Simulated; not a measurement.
# Charge state −1 of F_i (8-fold void) in NaF (Fm-3m)

One charge state (−1) of a self-interstitial in NaF (Fm-3m), run in a cell of 54 host atoms with 1 F put in.

Method: plane-wave PAW DFT, PBEsol, HSE06 and PBE0 form with 0.526 exact exchange; relaxation and single points of a defect supercell at fixed charge in a uniform background.

### 1. The structure

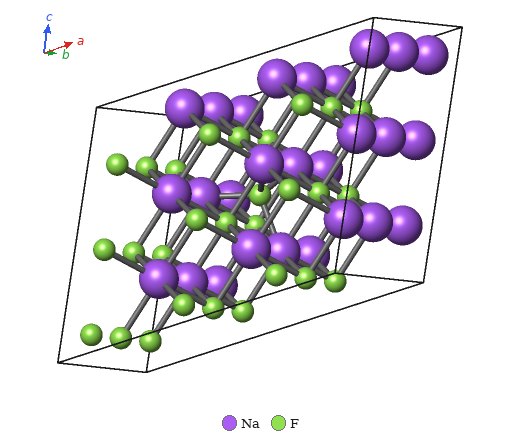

The starting structure, seen slightly off an axis (sodium purple, fluorine green). Bonds to atoms that aren't drawn are left out.

The cell holds 55 atoms: 27 Na and 28 F. Its edges and angles: a = 9.816 Å, b = 9.816 Å, c = 9.816 Å, α = 60.0°, β = 60.0°, γ = 60.0°. It derives from NaF (space group Fm-3m). Nearest the centre at fractional (0.250, 0.250, 0.917): F55 at 0.00 Å, Na25 at 2.00 Å, F6 at 2.00 Å, Na29 at 2.00 Å, F12 at 2.00 Å, Na7 at 2.00 Å, Na19 at 2.00 Å, F24 at 2.00 Å. The cell carries charge −1.

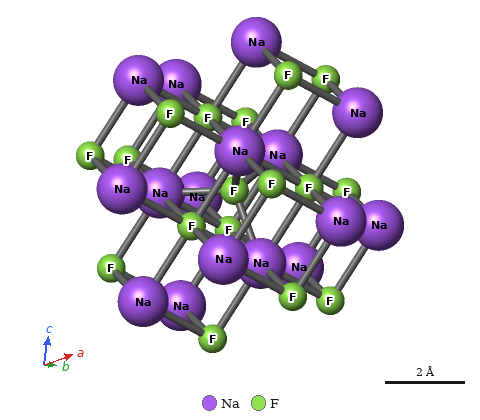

The atoms within 5 Å of the centre.

As a file:

```xyz
55
Lattice="0.0000 6.9412 6.9412 6.9412 0.0000 6.9412 6.9412 6.9412 0.0000" Properties=species:S:1:pos:R:3 pbc="T T T"
Na    0.0000    0.0000    0.0000
F     2.3138    2.3138    2.3138
Na    2.3137    2.3137    0.0000
F     4.6275    4.6275    2.3138
Na    4.6275    4.6275    0.0000
F     6.9412    6.9412    2.3138
Na    2.3137    0.0000    2.3137
F     4.6275    2.3138    4.6275
Na    4.6274    2.3137    2.3137
F     6.9412    4.6275    4.6275
Na    6.9412    4.6275    2.3137
F     9.2550    6.9412    4.6275
Na    4.6275    0.0000    4.6275
F     6.9412    2.3138    6.9412
Na    6.9412    2.3137    4.6275
F     9.2550    4.6275    6.9412
Na    9.2550    4.6275    4.6275
F    11.5687    6.9412    6.9412
Na    0.0000    2.3137    2.3137
F     2.3138    4.6275    4.6275
Na    2.3137    4.6274    2.3137
F     4.6275    6.9412    4.6275
Na    4.6275    6.9412    2.3137
F     6.9412    9.2550    4.6275
Na    2.3137    2.3137    4.6274
F     4.6275    4.6275    6.9412
Na    4.6274    4.6274    4.6274
F     6.9412    6.9412    6.9412
Na    6.9412    6.9412    4.6274
F     9.2550    9.2550    6.9412
Na    4.6275    2.3137    6.9412
F     6.9412    4.6275    9.2550
Na    6.9412    4.6274    6.9412
F     9.2550    6.9412    9.2550
Na    9.2550    6.9412    6.9412
F    11.5687    9.2550    9.2550
Na    0.0000    4.6275    4.6275
F     2.3138    6.9412    6.9412
Na    2.3137    6.9412    4.6275
F     4.6275    9.2550    6.9412
Na    4.6275    9.2550    4.6275
F     6.9412   11.5687    6.9412
Na    2.3137    4.6275    6.9412
F     4.6275    6.9412    9.2550
Na    4.6274    6.9412    6.9412
F     6.9412    9.2550    9.2550
Na    6.9412    9.2550    6.9412
F     9.2550   11.5687    9.2550
Na    4.6275    4.6275    9.2550
F     6.9412    6.9412   11.5687
Na    6.9412    6.9412    9.2550
F     9.2550    9.2550   11.5687
Na    9.2550    9.2550    9.2550
F    11.5687   11.5687   11.5687
F     8.0981    8.0981    3.4706
```

Known beforehand: the electronic dielectric constant, 1.90, and the static one, 5.29, computed on the host (DFPT, PBEsol).

The cell's shortest repeat is 9.8 Å.

### 2. Relaxation, PBEsol

Random displacements of about 0.05 Å break the site symmetry at the start, so that the relaxation can reach a distorted minimum if there is one. Forces are taken at one point at (¼, ¼, ¼). The cell holds 1 electron more than the neutral one, with a uniform background that keeps it neutral on the whole.

File qm1.relax/input.yaml:

```yaml
crystal:
  lattice:
    - [0.0, 2.31374787, 2.31374787]
    - [2.31374787, 0.0, 2.31374787]
    - [2.31374787, 2.31374787, 0.0]
  atoms:
    - { symbol: Na, position: [0.0, 0.0, 0.0] }
    - { symbol: F, position: [0.5, 0.5, 0.5] }
  supercell: [3, 3, 3]
  defects: [{ interstitial: { symbol: F, position: [0.25, 0.25, 0.916667] } }]
total_charge: -1
basis:
  ecutwfc: 420
  xc_grid: 2
hamiltonian:
  xc: pbesol
kpoints:
  mp_grid: { grid: [1, 1, 1], shift: [0.25, 0.25, 0.25] }
scf:
  occupations: { method: fixed }
  max_iter: 80
output:
  forces: true
  charged_corrections:
    epsilon: 1.9
    static_epsilon: 5.29
    defect_position: [0.25, 0.25, 0.916667]
relax:
  f_tol: 0.02
  max_steps: 60
  random_displacement: { amplitude: 0.05, seed: 9761 }
checkpoint:
  write: "../qm1.relax.run"
  compress: false
  write_wavefunctions: true
  write_every: 100000
```

Launch:

```
dft run input.yaml --threads 32 --pin off --max-ram 84787MiB --backend cuda --events-out ev --progress --plain --runs-dir out --max-vram 78GiB
```

Numbers of over 12 decimals in the logs are rounded to 6 here.

The program printed:

```text
[... repeated set-up lines and file paths are left out, and long positions are rounded to six places ...]
Engine: dft, aarch64-unknown-linux-gnu
Pseudopotentials: kind: paw
Pseudopotential: Na, paw, valence charge 9, recommended cutoff 420 eV (normal), Na.paw
Pseudopotential: F, paw, valence charge 7, recommended cutoff 420 eV (normal), F.paw
Functional definition: PBEsol
  exchange = pbesol_x
  correlation = pbesol_c
device memory: the entry about to start is reckoned to put 3.3 GiB on a device that reports 174.2 GiB free (of which the cap on the GPU budget leaves the run 78.0 GiB)
GPU FFT provider: cuFFT
GPU libraries: cuBLAS 13.8.1, cuFFT 12.4.0, cuSOLVER 12.3.2
GPU matrix products: emulated (plane waves: as basis.precision tells), large ones in fixed point in workspaces of 1.00 GiB
Crystal: 55 atoms, lattice volume = 668.870 Å³
Basis set: ecut = 420 eV, 13107 PW (Γ), exchange–correlation on 144×144×144 points (8 copies of the dense FFT grid, shifted against one another)
Bands: 275, of which v1, the nominal top of the filled ones, is band 220 counted from 1 (219 counted from 0)
Symmetry: 1 space group operations
k-points: 1
Non-local potential: Na, projectors of the file, l = 0: 3, l = 1: 2, l = 2: 1
Non-local potential: F, projectors of the file, l = 0: 2, l = 1: 2, l = 2: 1
PAW form: soft (Blöchl's): semilocal exchange-correlation on the pseudo side does not see the compensation charge
PAW frozen core: Na, regenerated for the run's functional, and the local potential with it (the file was generated under x = pbe(κ = 0.804, μ = 0.219515), c = pbe(β = 0.066725))
PAW frozen core: F, regenerated for the run's functional, and the local potential with it (the file was generated under x = pbe(κ = 0.804, μ = 0.219515), c = pbe(β = 0.066725))
PAW one-centre angular grid: Na, 110 points (default); XC on 64 Gauss nodes
PAW one-centre angular grid: F, 110 points (default); XC on 64 Gauss nodes
Initial density: superposition of atomic densities (neutral atoms scaled as one to the charged cell's electrons: chi_scale 0, normalization atom), corrected by the library's trained network
Initial wavefunctions: pseudopotential atomic-orbital guess
GPU buffer pool allocated for 373248 grid points (all kernels)
GPU transforms: local potential and band sums: pruned to the plane-wave sphere, on 72×72×72
Functional: x = pbesol(κ = 0.804, μ = 0.123457), c = pbesol(β = 0.046)
SCF iter   1: F=—  HF=-62322.294721 eV  |Δ(HF+E_count)|=         —  Δρ=2.05e-2  dr2=2.23e0  Hψ=807
preconditioner: auto → Resta (q_TF=auto, 2.544 Å⁻¹)  ε∞=2.5  [insulator: Δε(μ)=3.581 eV  Ē_g=22.926 eV  n_scr=168 (ndim 8)  ℏωp=28.2 eV  f_vac=0.122  ε∞_Penn≈2.5]
SCF iter   2: F=—  HF=-62321.536606 eV  |Δ(HF+E_count)|=   7.58e-1  Δρ=6.18e-3  dr2=2.27e-1  Hψ=381
SCF iter   3: F=—  HF=-62321.466491 eV  |Δ(HF+E_count)|=   7.01e-2  Δρ=2.43e-3  dr2=7.17e-2  Hψ=381
SCF iter   4: F=—  HF=-62321.439403 eV  |Δ(HF+E_count)|=   2.71e-2  Δρ=6.60e-4  dr2=3.25e-3  Hψ=328
SCF iter   5: F=—  HF=-62321.440089 eV  |Δ(HF+E_count)|=   6.86e-4  Δρ=2.86e-4  dr2=5.57e-4  Hψ=394
SCF iter   6: F=—  HF=-62321.440189 eV  |Δ(HF+E_count)|=   9.97e-5  Δρ=2.34e-4  dr2=1.93e-4  Hψ=352
SCF iter   7: F=-62321.440151 eV  HF=-62321.440148 eV  |Δ(HF+E_count)|=   4.12e-5  Δρ=2.94e-5  dr2=3.44e-6  Hψ=970
SCF 1 converged in 7 iterations: F = -62321.440151 eV  dr2 = 3.44e-6
  greatest PAW one-centre occupation: 0.999 electrons in one spin orbital (limit 2), on the Na atom at site 24 (counted from 0), in its partial waves of l = 0
relax step   1: F+E_penalty+E_count = -62321.44015052 eV  Δ(F+E_penalty+E_count) = +0.000e0 eV  max|allowed force component| = 2.776e0 eV/Å  Δτ_max = 0.0000 Å  (7 SCF iters, dr2 threshold 1.00e-5 eV, accepted)
[... the SCF cycles and remarks between the steps are left out from here to the last step ...]
relax step   2: F+E_penalty+E_count = -62323.69780803 eV  Δ(F+E_penalty+E_count) = -2.258e0 eV  max|allowed force component| = 1.169e0 eV/Å  Δτ_max = 0.1995 Å  (6 SCF iters, dr2 threshold 1.00e-4 eV, accepted)
relax step   3: F+E_penalty+E_count = -62324.59478605 eV  Δ(F+E_penalty+E_count) = -8.970e-1 eV  max|allowed force component| = 1.457e-1 eV/Å  Δτ_max = 0.2000 Å  (6 SCF iters, dr2 threshold 8.54e-5 eV, accepted)
relax step   4: F+E_penalty+E_count = -62324.61705132 eV  Δ(F+E_penalty+E_count) = -2.227e-2 eV  max|allowed force component| = 3.232e-3 eV/Å  Δτ_max = 0.0523 Å  (7 SCF iters, dr2 threshold 1.33e-6 eV, accepted)
iter 1 solved again at ethr=2.40e-11 eV; its pass at ethr=3.10e-3 eV (dr2=1.05e-7 eV) is discarded
SCF iter   1: F=—  HF=-62324.617208 eV  |Δ(HF+E_count)|=         —  Δρ=5.94e-6  dr2=1.22e-7  Hψ=821
SCF iter   2: F=—  HF=-62324.617051 eV  |Δ(HF+E_count)|=   1.56e-4  Δρ=5.78e-6  dr2=1.25e-7  Hψ=510
SCF iter   3: F=-62324.617051 eV  HF=-62324.617051 eV  |Δ(HF+E_count)|=   2.21e-8  Δρ=2.63e-6  dr2=2.66e-8  Hψ=724
SCF 5 converged in 3 iterations: F = -62324.617051 eV  dr2 = 2.66e-8
relax step   5: F+E_penalty+E_count = -62324.61705132 eV  Δ(F+E_penalty+E_count) = -3.056e-10 eV  max|allowed force component| = 3.228e-3 eV/Å  Δτ_max = 0.0000 Å  (3 SCF iters, accepted)
NSCF: frozen V_eff on 1 k-points
the band table was solved once a step of the walk had ended and its energy, with any forces and stress, was formed, with the checks that follow a solve (1232 applications of the Hamiltonian). They found nothing against the state; [...]
SCF converged after 3 iterations
Free energy (F): -62324.617051 eV
Harris-Foulkes:  -62324.617051 eV  (|F-HF|=2.87e-9)
Internal energy: -62324.617051 eV  (E = F + TS)
E sigma→0 (E₀):  -62324.617051 eV
Fermi energy:    2.924968 eV
--- Per-component energies (eV) ---
  E_band       = -6253.362317
  E_kinetic    = 9094.923025
  E_local      = -46071.611128  (includes V_loc(G=0)·N_el)
  E_nonlocal   = 5204.483884
  E_hartree    = 16320.234928
  E_xc         = -3277.463174
  E_vxc        = -4231.476296  (∫ρ·V_xc dr)
  E_paw        = -12265.283358  (= ΣΔE_a)
  E_vpaw       = -2890.212099  (= ΣTr[D̂ρ^β])
  E_aug_tail   = 0.056381  (compensation charges beyond the density's cutoff)
  E_ewald      = -31332.622736
  E_core_change = 2.665126  (= ΣΔE_core)
  E_smearing   = -0.000000  (= −TS)
  E_closure    = -0.000000  (closes the sum)
  E_deformation_potential = -13.122970  (in the stress; not in F)
  Σ components = -62324.617051   (vs F -62324.617051, Δ=0.00e0)
--- Forces (eV/Å), atoms counted from 1 ---
  atom   1  Na    -0.00024048    -0.00091838    -0.00032294
  atom   2  F     -0.00063960     0.00119592    -0.00038135
  [... 3 atoms left out ...]
  atom   6  F      0.00024361    -0.00276211    -0.00002925
  [... 49 more lines of this table ...]
  max |Σ_I F_I| component: 3.55e-5 eV/Å
--- Charged-cell corrections in eV (Makov–Payne, q = -1.000 e, ε = 5.290) ---
  F (periodic)     = -62324.617051  (uncorrected; the corrections below are reported, never added to it)
  E_corr1          = +0.449495  (monopole, q²α_M/2εL)
  F Makov-Payne    = -62324.167556  (F + E_corr1; no measured alignment; for a localised charge, not one spread in a band: unchecked)
  no potential alignment in this run, which stands beside a crystal: run the host's input off dft write-host-input, and read the two finished runs by dft place-levels (neither reads a slab, a wire or a sheet, whose cell leaves a vacuum)
--- Band table (eV) ---
  k-point 0: bands = ["-45.9290", "-45.9248", "-45.9243", "-45.9240", "-45.8871", "-45.8832", "-45.8829", "-45.8827", "-45.8808", [... rest cut ...]
--- Relaxed structure (5 steps of the walk, 5 accepted, 0 SCFs on fresh bases) ---
  F+E_penalty+E_count = -62324.61705132 eV   max|allowed force component| = 3.228e-3 eV/Å
  atoms:
    - { symbol: Na, position: [-0.002359, -0.002976, 0.001829] }
    - { symbol: F, position: [0.148604, 0.148490, 0.221604] }
    [... 3 atoms left out ...]
    - { symbol: F, position: [0.148863, 0.147614, 0.815897] }
  [... 49 more lines of this table ...]
```

Elapsed: 2.8 s, on 1 × NVIDIA GB200 with 32 threads of Arm Neoverse V2, shared host; peak memory 1.3 GiB; 8.9 s of CPU time.

The steps of the relaxation:

| step | energy less that of the first step (eV) | largest force component (eV/Å) |
| --- | --- | --- |
| 1 | 0.0000 | 2.7755 |
| 2 | -2.2577 | 1.1689 |
| 3 | -3.1546 | 0.1457 |
| 4 | -3.1769 | 0.0032 |
| 5 | -3.1769 | 0.0032 |

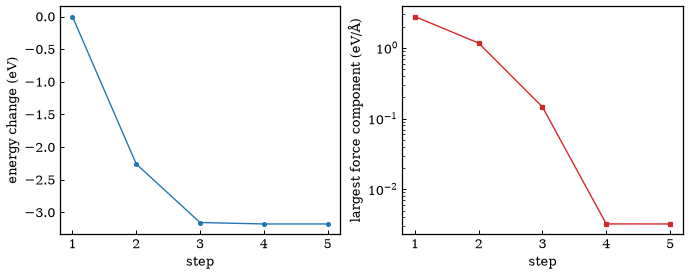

Energy and largest force along the relaxation.

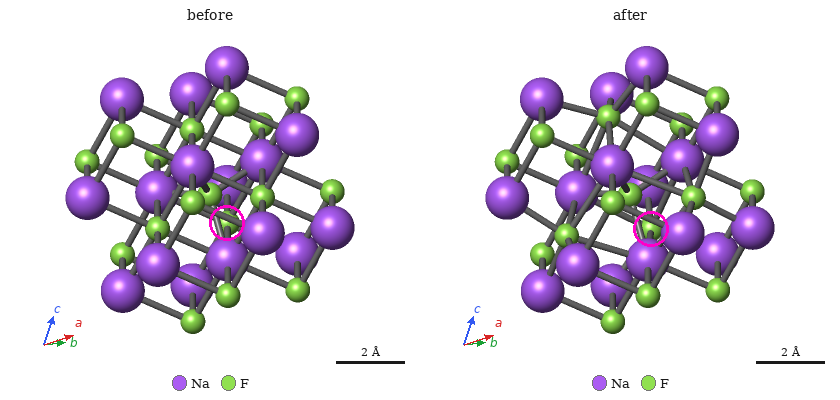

Before and after: the atoms that start within 5 Å of the centre. F12, which moves most, is ringed if it is among them.

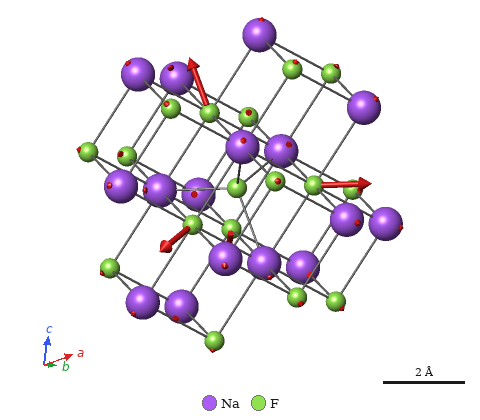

Displacements in the relaxation from the typed sites near the centre, exaggerated, the mean shift taken out; the longest in the cell stands for 0.44 Å.

The atoms that moved most (Å, from the sites as typed, ahead of the random displacement, the mean shift of all atoms taken out):

| atom | dx | dy | dz | length |
| --- | --- | --- | --- | --- |
| F12 | 0.258 | -0.253 | 0.253 | 0.441 |
| F24 | -0.256 | 0.255 | 0.254 | 0.441 |
| F6 | -0.256 | -0.251 | -0.255 | 0.440 |
| F2 | 0.253 | 0.249 | -0.251 | 0.434 |
| Na13 | 0.039 | -0.010 | 0.011 | 0.041 |
| Na23 | -0.037 | -0.011 | -0.012 | 0.041 |
| Na41 | -0.037 | 0.012 | 0.011 | 0.040 |
| Na29 | -0.026 | -0.022 | 0.022 | 0.040 |

The largest force component ends at 0.0032 eV/Å, within the tolerance of 0.02 eV/Å. The energy fell by 3.18 eV, counted from the randomly displaced start.

Neighbours of F55 at the end:

| atom | distance (Å) |
| --- | --- |
| Na29 | 2.037 |
| Na25 | 2.039 |
| Na7 | 2.039 |
| Na19 | 2.039 |
| F12 | 2.442 |
| F24 | 2.442 |
| F6 | 2.443 |
| F2 | 2.445 |

### 3. Geometry, HSE06

A change of functional changes the forces, most of all where a carrier localises, so the structure is relaxed again under HSE06.

The sampling is now the zone centre alone.

File qm1.hrelax/input.yaml:

```yaml
crystal:
  checkpoint: "../qm1.relax.run"
  host: checkpoint
total_charge: -1
basis:
  ecutwfc: 420
  xc_grid: 2
hamiltonian:
  xc: hse06
kpoints:
  mp_grid: { grid: [1, 1, 1] }
scf:
  occupations: { method: fixed }
  max_iter: 80
output:
  forces: true
  charged_corrections:
    epsilon: 1.9
    static_epsilon: 5.29
    defect_position: [0.25, 0.25, 0.916667]
relax:
  f_tol: 0.03
  max_steps: 40
  escape_saddle: false
checkpoint:
  read: "../qm1.relax.run"
  write: "../qm1.hrelax.run"
  compress: false
  write_wavefunctions: true
  write_every: 100000
```

The program printed:

```text
[...]
Warning: checkpoint.read: hamiltonian.xc differs: saved pbesol, current hse06; the SCF iterates under this deck's functional from the saved state
crystal.checkpoint: the structure is that of <dir>, a `relax` run, at its step 5: its result, under pbesol at a charge of -1 e; 55 atoms read, 0 with a starting moment; this deck's functional is hse06; crystal.structure_sha256 for this input is
exact exchange: scf.exx.singularity resolves to wigner_seitz, which cuts the screened interaction at the faces of the exchange supercell's Wigner-Seitz cell, so that each pair interacts once, at the shortest of its separations (the periodic images that this [...]
[...]
davidson cushion auto → on  (no smearing: the cushion is to keep the highest requested band from converging to the state above it; pin scf.eigensolver.cushion to override)
[...]
GPU FFT provider: cuFFT
GPU libraries: cuBLAS 13.8.1, cuFFT 12.4.0, cuSOLVER 12.3.2
[...]
Crystal: 55 atoms, lattice volume = 668.870 Å³
Basis set: ecut = 420 eV, 13107 PW (Γ), exchange–correlation on 144×144×144 points (8 copies of the dense FFT grid, shifted against one another)
Bands: 275, of which v1, the nominal top of the filled ones, is band 220 counted from 1 (219 counted from 0)
Symmetry: 1 space group operations
[...]
k-points: 1
[...]
GPU buffer pool allocated for 373248 grid points (all kernels)
[...]
SCF iter   7: F=-62831.650305 eV  HF=-62831.650304 eV  |Δ(HF+E_count)|=   4.98e-7  Δρ=3.76e-6  dr2=4.12e-8  Hψ=929
SCF 1 converged in 7 iterations: F = -62831.650305 eV  dr2 = 4.12e-8
[...]
Exchange kernel: α = 0.2500, screened, ω = 0.2079 Å⁻¹, Wigner–Seitz truncation, v(0) = 847.1960 eV·Å³, q-mesh 1×1×1, nearest image of the exchange supercell L = 9.82 Å, pair-density grid 40×40×40, without the augmentation charges, whose exchange is taken in [...]
Frozen-core exchange: fock
[...]
SCF iter   7: F=-62832.135191 eV  HF=-62832.135196 eV  |Δ(HF+E_count)|=   1.55e-4  Δρ=3.69e-5  dr2=1.59e-5  Hψ=890
SCF 2 stopped early in 7 iterations: F = -62832.135191 eV  dr2 = 1.59e-5
  Residual-converged pass: ⟨swp⟩=3.0  Hψ=652  notcnv=0  max |occ|·‖R‖ = 5.9e-6 eV (tolerance 6.7e-6 eV)  dr2=1.59e-5  dr2_onsite=4.12e-7  max |Δocc| = 0.0e0
hybrid outer 1: dexx = +9.347e-2 eV, tail = 1.71e-4 eV
SCF iter   1: F=—  HF=-62832.135261 eV  |Δ(HF+E_count)|=         —  Δρ=8.27e-5  dr2=3.06e-5  Hψ=690
[...]
SCF iter   4: F=-62832.135252 eV  HF=-62832.135252 eV  |Δ(HF+E_count)|=   5.23e-8  Δρ=4.38e-6  dr2=8.01e-8  Hψ=832
SCF 3 converged in 4 iterations: F = -62832.135252 eV  dr2 = 8.01e-8
[...]
hybrid outer 2: dexx = +1.799e-6 eV, tail = 2.05e-7 eV, Δε = 2.53e-3 eV (about 9.55e-5 eV left of the loop's levels), ΔF = 7.27e-4 eV/Å (tail 3.03e-4)
relax step   1: F+E_penalty+E_count = -62832.13525241 eV  Δ(F+E_penalty+E_count) = +0.000e0 eV  max|allowed force component| = 2.401e-2 eV/Å  Δτ_max = 0.0000 Å  (18 SCF iters, accepted)
hybrid SCF converged: 2 outer / 11 inner (+7 warm-up), last move |dexx| = 1.80e-6 eV, tail = 2.05e-7 eV
Stability not checked: this state was not tested for a lower state beside it, because the functional holds exact exchange (a hybrid, or Hartree-Fock), whose exchange loop this test does not read (fock_operator; see scf.lower_state_search)
Free energy (F): -62832.135252 eV
[...]
Internal energy: -62832.135252 eV  (E = F + TS)
E sigma→0 (E₀):  -62832.135252 eV
Fermi energy:    1.396122 eV
[...]
--- Forces (eV/Å), atoms counted from 1 ---
  atom   1  Na    -0.00346311    -0.00413041     0.01150948
  atom   2  F      0.02200617     0.02378691    -0.02401483
  [... 3 atoms left out ...]
  atom   6  F     -0.01953327    -0.02252415    -0.01993005
  [... 49 more lines of this table ...]
  max |Σ_I F_I| component: 1.43e-4 eV/Å
--- Charged-cell corrections in eV (Makov–Payne, q = -1.000 e, ε = 5.290) ---
[...]
E_corr1          = +0.449495  (monopole, q²α_M/2εL)
[...]
--- Band table (eV) ---
[...]
guard bands above this table: 25 of the run's 275 bands. The solve was not asked for them (output.publish_guard_bands: true or output.eigenvalues: true publishes all)
--- Relaxed structure (1 steps of the walk, 1 accepted, 0 SCFs on fresh bases) ---
  F+E_penalty+E_count = -62832.13525241 eV   max|allowed force component| = 2.401e-2 eV/Å
  atoms:
    - { symbol: Na, position: [-0.002359, -0.002976, 0.001829] }
    - { symbol: F, position: [0.148604, 0.148490, 0.221604] }
    [... 3 atoms left out ...]
    - { symbol: F, position: [0.148863, 0.147614, 0.815897] }
  [... 49 more lines of this table ...]
```

Wall time 3 s (1 × NVIDIA GB200 with 32 threads); peak memory 1.4 GiB.

Hardly anything moved in the relaxation; the energy changed by under 0.2 meV an atom.

The largest force component ends at 0.0240 eV/Å, within the tolerance of 0.03 eV/Å.

(Continued in part 2 of 2.)

[Logs are printed without paths, hosts, clocks, repeated set-up lines and the standing remarks that a program may print on its own settings, such as how far it seeks lower states.]

[Hosts, paths, dates, database ids (printed as entryN), source tags and the programs' standing remarks are cut or masked in the printed files.]

[A defect's name tells the site on which it was built; relaxed atoms can leave that site.]

[For some hosts the program warned that the k-mesh of the response run may be too coarse for force constants and the static dielectric constant; such warnings are not shown here.]
